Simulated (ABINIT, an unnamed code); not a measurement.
**Quasiparticle gap of Sr3AsN (Pm-3m) in ABINIT**

Wanted: ground state, empty states, screening and self-energy for Sr3AsN (Pm-3m).

Main program and level: ABINIT 10.8.3; PBEsol and many-body steps on it, plane waves.

## Step 1: The starting structure

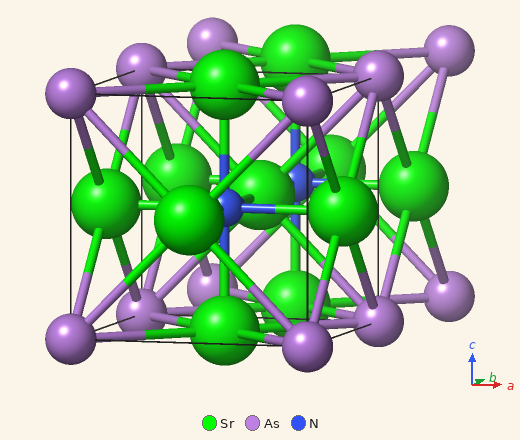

The starting structure, seen slightly off an axis (strontium green, arsenic purple, nitrogen blue). 1×2×1 cells are drawn. Some periodic images of atoms are drawn too.

The cell and positions are those that the Materials Project relaxed with its own functionals (PBE, PBE+U or r2SCAN), kept fixed.

## Step 2: Ground state

This step: ABINIT 10.8.3; DFT, PBEsol, plane waves, norm-conserving pseudopotentials.

The ground-state density comes first.

The input, run.abi:

```
acell 3*1.0 Angstrom
rprim 
  5.095669390000 0.000000000000 0.000000000000
  0.000000000000 5.095669390000 0.000000000000
  0.000000000000 0.000000000000 5.095669390000
ntypat 3
znucl 38 33 7
natom 5
typat 1 1 1 2 3
xred 
  0.000000000000 0.500000000000 0.500000000000
  0.500000000000 0.000000000000 0.500000000000
  0.500000000000 0.500000000000 0.000000000000
  0.000000000000 0.000000000000 0.000000000000
  0.500000000000 0.500000000000 0.500000000000
pp_dirpath "pseudos"
pseudos "Sr.upf, As.upf, N.upf"
ecut 44
ngkpt 4 4 4
nshiftk 1
shiftk 0 0 0
kptopt 1
chksymbreak 0
nband 35
occopt 1
tolvrs 1e-10
nstep 60
prtwf 0
optforces 0
optstress 0
indata_prefix "in"
outdata_prefix "out"
tmpdata_prefix "tmp"
```

The run is started by

```
> OMP_NUM_THREADS=1 mpirun -n 4 abinit run.abi > log
```

Numbers of over 12 decimals in the logs are rounded to 6 here.

Output:

```text
.Version 10.8.3 of ABINIT. v10.8.2 released Aug 2026.

 Symmetries : space group Pm -3 m (#221); Bravais cP (primitive cubic)
================================================================================
 Values of the parameters that define the memory need of the present run
     intxc =       0    ionmov =       0      iscf =       7    lmnmax =       6
     lnmax =       6     mgfft =      60  mpssoang =       3    mqgrid =    3001
     natom =       5  nloc_mem =       1    nspden =       1   nspinor =       1
    nsppol =       1      nsym =      48    n1xccc =    2501    ntypat =       3
    occopt =       1   xclevel =       2
-    mband =          35        mffmem =           1         mkmem =           3
       mpw =       12481          nfft =      216000          nkpt =          10
================================================================================
  Rough estimation (10% accuracy) of disk space for files :
================================================================================

--------------------------------------------------------------------------------
------------- Echo of variables that govern the present computation ------------
--------------------------------------------------------------------------------
 -outvars: echo values of preprocessed input variables --------
            acell      1.8897261259E+00  1.8897261259E+00  1.8897261259E+00 Bohr

      chksymbreak           0
             ecut      4.40000000E+01 Hartree
-          fftalg         312

              ixc     -116133
              kpt      0.00000000E+00  0.00000000E+00  0.00000000E+00
                       2.50000000E-01  0.00000000E+00  0.00000000E+00
                       5.00000000E-01  0.00000000E+00  0.00000000E+00
                       2.50000000E-01  2.50000000E-01  0.00000000E+00
                       5.00000000E-01  2.50000000E-01  0.00000000E+00
                       5.00000000E-01  5.00000000E-01  0.00000000E+00
                       2.50000000E-01  2.50000000E-01  2.50000000E-01
                       5.00000000E-01  2.50000000E-01  2.50000000E-01
                       5.00000000E-01  5.00000000E-01  2.50000000E-01
                       5.00000000E-01  5.00000000E-01  5.00000000E-01
         kptrlatt        4    0    0      0    4    0      0    0    4
          kptrlen      3.85176783E+01
P           mkmem           3
            natom           5
            nband          35
            ngfft          60      60      60
             nkpt          10
            nstep          60
             nsym          48
           ntypat           3
              occ      2.000000  2.000000  2.000000  2.000000  2.000000  2.000000
                       2.000000  2.000000  2.000000  2.000000  2.000000  2.000000
                       2.000000  2.000000  2.000000  2.000000  2.000000  2.000000
                       2.000000  2.000000  2.000000  2.000000  2.000000  2.000000
                       2.000000  2.000000  2.000000  2.000000  2.000000  0.000000
                       0.000000  0.000000  0.000000  0.000000  0.000000
        optforces           0
        optstress           0
            prtwf           0
            rprim      5.0956693900E+00  0.0000000000E+00  0.0000000000E+00
                       0.0000000000E+00  5.0956693900E+00  0.0000000000E+00
[...]
spgroup         221

           tolvrs      1.00000000E-10

             xred      0.0000000000E+00  5.0000000000E-01  5.0000000000E-01
[...]
znucl       38.00000   33.00000    7.00000

================================================================================

 chkinp: Checking input parameters for consistency.

================================================================================
== DATASET  1 ==================================================================
-   mpi_nproc: 4, omp_nthreads: 1 (-1 if OMP is not activated)

--- !DatasetInfo
iteration_state: {dtset: 1, }
dimensions: {natom: 5, nkpt: 10, mband: 35, nsppol: 1, nspinor: 1, nspden: 1, mpw: 12481, }
cutoff_energies: {ecut:  44.0, pawecutdg:  -1.0, }
electrons: {nelect:   5.80000000E+01, charge:   0.00000000E+00, occopt:   1.00000000E+00, tsmear:   1.00000000E-02, }

 Real(R)+Recip(G) space primitive vectors, cartesian coordinates (Bohr,Bohr^-1):
 R(1)=  9.6294196  0.0000000  0.0000000  G(1)=  0.1038484  0.0000000  0.0000000
 R(2)=  0.0000000  9.6294196  0.0000000  G(2)=  0.0000000  0.1038484  0.0000000
 R(3)=  0.0000000  0.0000000  9.6294196  G(3)=  0.0000000  0.0000000  0.1038484
 Unit cell volume ucvol=  8.9289488E+02 bohr^3
 Angles (23,13,12)=  9.00000000E+01  9.00000000E+01  9.00000000E+01 degrees

 getcut: wavevector=  0.0000  0.0000  0.0000  ngfft=  60  60  60
         ecut(hartree)=     44.000   => boxcut(ratio)=   2.08670

--- Pseudopotential description ------------------------------------------------
- Sr Generated using ONCVPSP code by D. R. Hamann
- 38.00000  10.00000  180301                  znucl, zion, pspdat
12 -116133 2 -1 1834                          pspcod,pspxc,lmax,lloc,mmax
     nproj     2     2     2
  pspatm : epsatm=   12.48409843
         --- l  ekb(1:nproj) -->
[...]
pspatm: atomic psp has been read  and splines computed

- As Generated using ONCVPSP code by D. R. Hamann
- 33.00000  23.00000  180301                  znucl, zion, pspdat
12 -116133 2 -1 1342                          pspcod,pspxc,lmax,lloc,mmax
     nproj     2     2     2
  pspatm : epsatm=   24.49033745
         --- l  ekb(1:nproj) -->
[...]
pspatm: atomic psp has been read  and splines computed

- N Generated using ONCVPSP code by D. R. Hamann
-  7.00000   5.00000  180301                  znucl, zion, pspdat
12 -116133 1 -1 1058                          pspcod,pspxc,lmax,lloc,mmax
     nproj     2     2     0
  pspatm : epsatm=    5.26508482
         --- l  ekb(1:nproj) -->
[...]
pspatm: atomic psp has been read  and splines computed

   3.89804762E+03                                ecore*ucvol(ha*bohr**3)
--------------------------------------------------------------------------------

_setup2: Arith. and geom. avg. npw (full set) are   12454.984   12454.966

================================================================================

--- !BeginCycle
iteration_state: {dtset: 1, }
solver: {iscf: 7, nstep: 60, nline: 4, wfoptalg: 0, }
tolerances: {tolvrs: 1.00E-10, }

     iter   Etot(hartree)      deltaE(h)  residm     vres2
 ETOT  1  -414.28134371244    -4.143E+02 1.052E+00 6.541E+03
 ETOT  2  -417.23131790900    -2.950E+00 3.314E-02 8.196E+03
 ETOT  3  -418.07032437894    -8.390E-01 2.289E-02 8.232E+02
 ETOT  4  -417.97309625006     9.723E-02 3.756E-03 1.575E+03
 ETOT  5  -418.17776407652    -2.047E-01 1.665E-03 3.576E+01
 ETOT  6  -418.17300155008     4.763E-03 3.289E-04 5.940E+01
 ETOT  7  -418.18003496244    -7.033E-03 4.214E-05 2.294E+00
 ETOT  8  -418.18017025007    -1.353E-04 1.025E-05 4.523E-01
 ETOT  9  -418.18021826574    -4.802E-05 2.518E-06 4.120E-03
 ETOT 10  -418.18021865607    -3.903E-07 1.252E-06 7.012E-04
 ETOT 11  -418.18021875181    -9.574E-08 3.208E-07 2.443E-05
 ETOT 12  -418.18021875527    -3.464E-09 1.663E-07 3.242E-07
 ETOT 13  -418.18021875527     6.082E-12 4.270E-08 4.112E-10
 ETOT 14  -418.18021875527    -6.139E-12 2.246E-08 6.819E-11

 At SCF step   14       vres2   =  6.82E-11 < tolvrs=  1.00E-10 =>converged.

--- !ResultsGS
iteration_state: {dtset: 1, }
comment   : Summary of ground state results
lattice_vectors:
- [  9.6294196,   0.0000000,   0.0000000, ]
- [  0.0000000,   9.6294196,   0.0000000, ]
- [  0.0000000,   0.0000000,   9.6294196, ]
lattice_lengths: [   9.62942,    9.62942,    9.62942, ]
lattice_angles: [ 90.000,  90.000,  90.000, ] # degrees, (23, 13, 12)
lattice_volume:   8.9289488E+02
convergence: {deltae: -6.139E-12, res2:  6.819E-11, residm:  2.246E-08, diffor:  0.000E+00, }
etotal    :  -4.18180219E+02
entropy   :   0.00000000E+00
fermie    :   2.37106710E-01
cartesian_stress_tensor: null
pressure_GPa: null
xred      :
- [  0.0000E+00,   5.0000E-01,   5.0000E-01, Sr]
- [  5.0000E-01,   0.0000E+00,   5.0000E-01, Sr]
- [  5.0000E-01,   5.0000E-01,   0.0000E+00, Sr]
- [  0.0000E+00,   0.0000E+00,   0.0000E+00, As]
- [  5.0000E-01,   5.0000E-01,   5.0000E-01,  N]
cartesian_forces: null
force_length_stats: {min: null, max: null, mean: null, }

 Integrated electronic density in atomic spheres:
 ------------------------------------------------
 Atom  Sphere_radius  Integrated_density
[...]
================================================================================

 ----iterations are completed or convergence reached----

 Mean square residual over all n,k,spin=   90.076E-12; max=  22.460E-09
 reduced coordinates (array xred) for    5 atoms
[...]
0.500000000000      0.000000000000      0.500000000000
       0.500000000000      0.500000000000      0.000000000000
       0.000000000000      0.000000000000      0.000000000000
       0.500000000000      0.500000000000      0.500000000000
 rms dE/dt=  0.0000E+00; max dE/dt=  0.0000E+00; dE/dt below (all hartree)
    1       0.000000000000      0.000000000000      0.000000000000
    2       0.000000000000      0.000000000000      0.000000000000
    3       0.000000000000      0.000000000000      0.000000000000
    4       0.000000000000      0.000000000000      0.000000000000
    5       0.000000000000      0.000000000000      0.000000000000

 cartesian coordinates (angstrom) at end:
    1      0.000000     2.547835     2.547835
    2      2.547835     0.000000     2.547835
    3      2.547835     2.547835     0.000000
    4      0.000000     0.000000     0.000000
    5      2.547835     2.547835     2.547835
 length scales=  1.889726125908  1.889726125908  1.889726125908 bohr
              =  1.000000000000  1.000000000000  1.000000000000 angstroms
 prteigrs : about to open file out_EIG
 Fermi (or HOMO) energy (hartree) =   0.23711   Average Vxc (hartree)=  -0.35195
 Eigenvalues (hartree) for nkpt=  10  k points:
 kpt#   1, nband= 35, wtk=  0.01563, kpt=  0.0000  0.0000  0.0000 (reduced coord)
  -6.52070   -4.44485   -4.44485   -4.44485   -1.04462   -1.03971   -1.03971   -1.03215
  -1.03215   -1.03215   -1.03212   -1.03212   -0.39801   -0.39801   -0.39801   -0.38475
  -0.38475   -0.38475   -0.37068   -0.37068   -0.37068   -0.20151   -0.11467    0.20455
   0.20455    0.20455    0.23711    0.23711    0.23711    0.25192    0.25350    0.25350
   0.28854    0.28854    0.28854
 prteigrs : prtvol=0 or 1, do not print more k-points.

--- !EnergyTerms
iteration_state     : {dtset: 1, }
comment             : Components of total free energy in Hartree
kinetic             :  1.70697144952763E+02
hartree             :  1.62555836146496E+02
xc                  : -5.53740088184304E+01
Ewald energy        : -1.96775600798133E+02
psp_core            :  4.36562883461525E+00
local_psp           : -4.41788135588003E+02
non_local_psp       : -6.18610834845825E+01
total_energy        : -4.18180218755274E+02
total_energy_eV     : -1.13792634529786E+04
band_energy         : -6.16052861305028E+01

== END DATASET(S) ==============================================================
================================================================================

 -outvars: echo values of variables after computation  --------
           etotal     -4.1818021876E+02
            nband          35
             nkpt          10
          spgroup         221
 [... the other variables as echoed above ...]

 Calculation completed.
```

Wall time 74 s (4 MPI ranks of AMD EPYC 7R32 (Zen 2), shared host); peak memory 0.63 GiB.

This step gave:

| Item | Value |
| --- | --- |
| total energy | -11379.2635 eV |
| gap | 0.4030 eV |
| k of the valence top | 0, 0, 0 |
| k of the conduction bottom | 0, 0, 0 |
| least direct gap | 0.4030 eV |

The gap is direct, at Γ.

[end of part 1 of 3]

[Paths, hosts, dates, memory and timing lines, banners, echoed tables and standing remarks are left out of the program output.]

[Logs are printed without paths, hosts, clocks, repeated set-up lines and the standing remarks that a program may print on its own settings, such as how far it seeks lower states.]

[Runs of the session that timed out or met a known fault of the program may be left out.]

[Hosts, paths, dates, database ids (printed as entryN), source tags and the programs' standing remarks are cut or masked in the printed files.]

[G0W0 gaps are taken among the corrected bands and points alone; a level outside them can change the order at an edge.]

[Where the unnamed code stands beside ABINIT at settings called matched, ABINIT's density can come from a denser mesh and the files from another edition; pairs whose starting gaps differed by over 0.03 eV were left out, so agreement reads better than it is.]
